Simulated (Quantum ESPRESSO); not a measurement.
# Vibrational modes of K₂Te

K₂Te, cubic, space group Fm3̄m (No. 225); a = 7.921 Å. Drawn are two of the zone-centre modes. The arrows give direction and relative size of each atom's displacement. Modes computed with LDA in Quantum ESPRESSO (a plane-wave cutoff of 925 eV and 6 × 6 × 6 k-points), at the computed lattice constants.

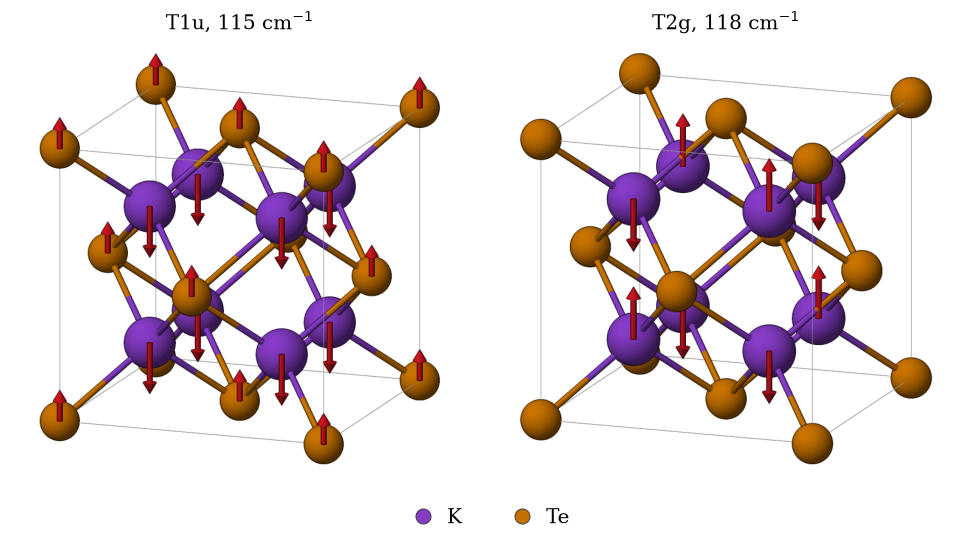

The T1u mode at 115 cm⁻¹ is threefold, so the motion can also point elsewhere; in it K has 62 % of the kinetic energy. The T2g mode at 118 cm⁻¹ is threefold, so the motion can also point elsewhere; in it the Te atom stays at rest and the K atoms move. It absorbs no infrared light. The electric field that a polar vibration sets up near the zone centre splits off a longitudinal mode at a higher frequency, which isn't drawn here.

Measured cost of this study's runs, whether or not they are used above (LDA, K2Te, 3 atoms, k-mesh 6×6×6, cutoff 68 Ry), on shared hosts:

| program | run | hardware | wall time |
| --- | --- | --- | --- |
| Quantum ESPRESSO's pw.x | SCF | 4 MPI ranks of Arm Neoverse V2 | 14 s |
| Quantum ESPRESSO's ph.x | phonons by linear response | 4 MPI ranks of Arm Neoverse V2 | 6.3 min |
| Quantum ESPRESSO's dynmat.x | zone-centre modes, IR and Raman | 1 thread of Arm Neoverse V2 | 0.47 s |

Each time is that of one step. Some steps read the files of earlier runs, which need not all be listed here.

[This study's Quantum ESPRESSO runs used version 7.5.]
